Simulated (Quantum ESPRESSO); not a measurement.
## LiF (Griceite): heat capacity C_V against temperature, fitted and tested on a withheld row

System: LiF (Griceite), 1 Li and 1 F in the cell, space group Fm-3m. Cell as run: a = 2.761, b = 2.761, c = 2.761 Å, angles 60.0, 60.0, 60.0°, 2 atoms. From the study “LiF (Griceite): phonons by linear response”.

Method: DFT LDA, scalar-relativistic, plane waves, PseudoDojo norm-conserving pseudopotentials (Quantum ESPRESSO 7.5). Settings shared by all rows: cutoff 84 Ry, 8×8×8 k-mesh, fixed occupations, 4×4×4 q-mesh, acoustic sum rule “simple”, DOS mesh 20×20×20. These are harmonic frequencies at zero temperature: anharmonic shifts and linewidths and thermal expansion are left out.

Harmonic thermodynamic functions per atom, summed over the density of states scaled to three modes an atom; melting is ignored.

The table, with one value held back:

| temperature (K) | heat capacity C_V (J/mol-atom/K) |
| --- | --- |
| 0 | 0.00 |
| 50 | 0.76 |
| 100 | 5.68 |
| 200 | 15.26 |
| 300 | 19.66 |
| 400 | ? |
| 500 | 22.79 |
| 600 | 23.41 |
| 700 | 23.80 |
| 800 | 24.06 |
| 900 | 24.24 |
| 1000 | 24.37 |

Fit the rows given and predict the heat capacity C_V at temperature = 400 K.

**Law.** At high temperature the harmonic heat capacity approaches 3R as C_V = 3R (1 − Θ²/20T² + b/T⁴), a parabola in 1/T², with Θ the second-moment Debye temperature. Only rows above 0.85 × 3R are used. In symbols, C_V = c0 + c1 w + c2 w², w = 10⁴/T², with heat capacity C_V in J/mol-atom/K.

**Fit.** Least squares on 6 rows gives c0 = 24.9405, c1 = -58.0791 and c2 = 107.865.

| temperature (K) | w | computed | fit | computed − fit |
| --- | --- | --- | --- | --- |
| 500 | 0.04 | 22.79 | 22.790 | 0.000 |
| 600 | 0.027778 | 23.41 | 23.410 | 0.000 |
| 700 | 0.020408 | 23.80 | 23.800 | 0.000 |
| 800 | 0.015625 | 24.06 | 24.059 | 0.001 |
| 900 | 0.012346 | 24.24 | 24.240 | 0.000 |
| 1000 | 0.01 | 24.37 | 24.370 | 0.000 |

The intercept, 24.94, stands against 3R = 24.94 J/(mol K). From the linear term, Θ = √(−20 × 10⁴ c1 / c0) = 682 K.

**Prediction.** At temperature = 400 K, w = 0.0625, so the law predicts 21.732 J/mol-atom/K. The computed value is 21.72 J/mol-atom/K, 0.012 below the prediction (0.1 % of it). The row lies beyond the fitted rows, so this is an extrapolation.

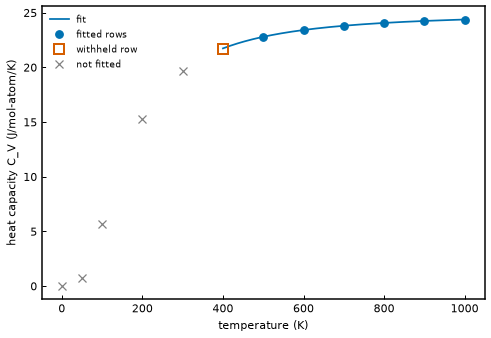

The rows, the fitted law and the withheld row.

Wall times in the study that this comes from, which may hold more runs than are used here (LDA, LiF, 2 atoms, k-mesh 8×8×8, cutoff 84 Ry), on shared hosts:

| program | run | q-mesh | hardware | wall time |
| --- | --- | --- | --- | --- |
| Quantum ESPRESSO's pw.x | SCF | – | 4 MPI ranks of Arm Neoverse V1 | 1.6 s |
| Quantum ESPRESSO's ph.x | phonons by linear response | 4×4×4 | 4 MPI ranks of Arm Neoverse V1 | 5.2 min |
| Quantum ESPRESSO's matdyn.x | phonon density of states | 4×4×4 | 1 thread of Arm Neoverse V1 | 13 s |

Each time is that of one step. Some steps read the files of earlier runs, which need not all be listed here.

[Hosts, paths, dates, database ids (printed as entryN), source tags and the programs' standing remarks are cut or masked in the printed files.]
